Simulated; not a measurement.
# Where the states of SnO₂ lie

SnO₂ in the hexagonal space group P6₃/mmc, with a = 3.231 Å and c = 10.791 Å. Computed with r²SCAN (a plane-wave cutoff of 500 eV and 12 × 12 × 4 k-points); the density of states was taken on 18 × 18 × 4 k-points. The curves are smoothed (Gaussian, σ = 0.1 eV). Zero is the top of the valence band.

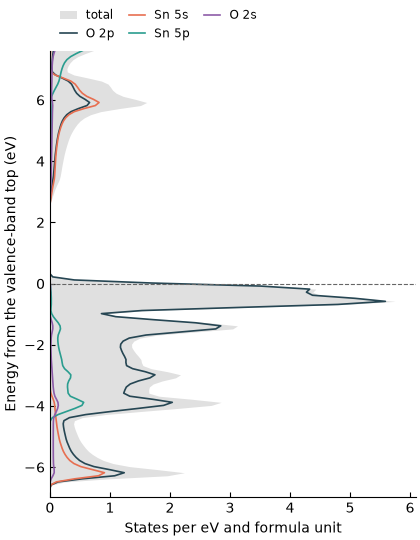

At the top of the valence band, within 1 eV of its edge, the states are almost purely O 2p (97 %). A gap of 2.6 eV follows; the lowest empty states (up to 1.5 eV above the edge) are a mix of Sn 5s (46 %), O 2p (35 %) and O 2s (13 %). The tallest filled peak in the plot stands near −0.6 eV and is almost purely O 2p (97 %). The upper valence band spans 6.4 eV and holds 12 electrons per formula unit.

r²SCAN as a rule gives too small a gap. This is not the usual form of SnO₂, which has the space group P4₂/mnm.

The run (SCF, fields at the nuclei and DOS, r2SCAN, SnO2, 6 atoms, k-mesh 12×12×4, cutoff 500 eV, dense mesh 18×18×4) took 12 s on 4 threads of Arm Neoverse V2, shared host.
